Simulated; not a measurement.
# How the lattice of CsH takes up heat

CsH in the cubic space group Fm3̄m, a = 6.252 Å. The phonons behind the curve were computed with PBEsol from force constants that density-functional perturbation theory gave on 4 × 4 × 4 wavevectors (a plane-wave cutoff of 420 eV and 8 × 8 × 8 k-points), at the computed lattice constants.

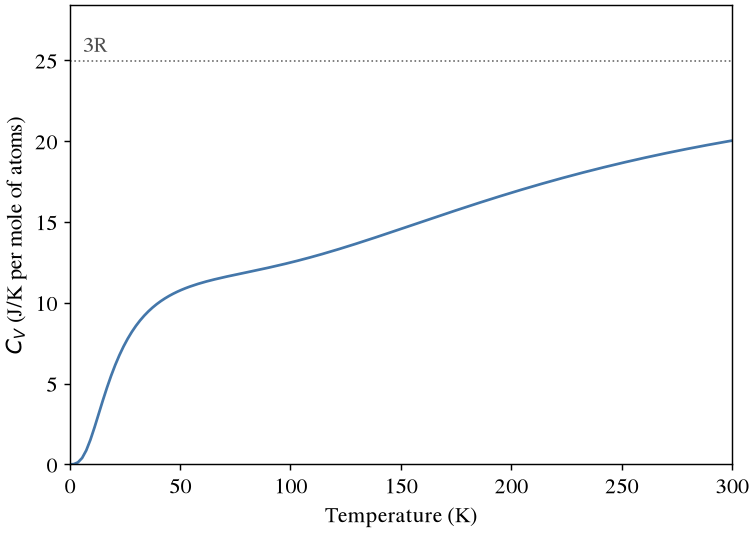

At 300 K the heat capacity is 20.1 J/K per mole of atoms, 80 % of the classical 3R = 24.9. Half of 3R is reached at 99 K. The highest phonon frequency is 699 cm⁻¹, which corresponds to 1005 K: far below that temperature the stiffest modes are hardly excited. The calculation is harmonic and at constant volume, so a measured heat capacity at constant pressure lies somewhat higher at high temperature.

The run (DFPT phonons, PBEsol, CsH, 2 atoms, k-mesh 8×8×8, cutoff 420 eV, q-mesh 4×4×4) took 1.7 min on 2 threads of Arm Neoverse V2, shared host.
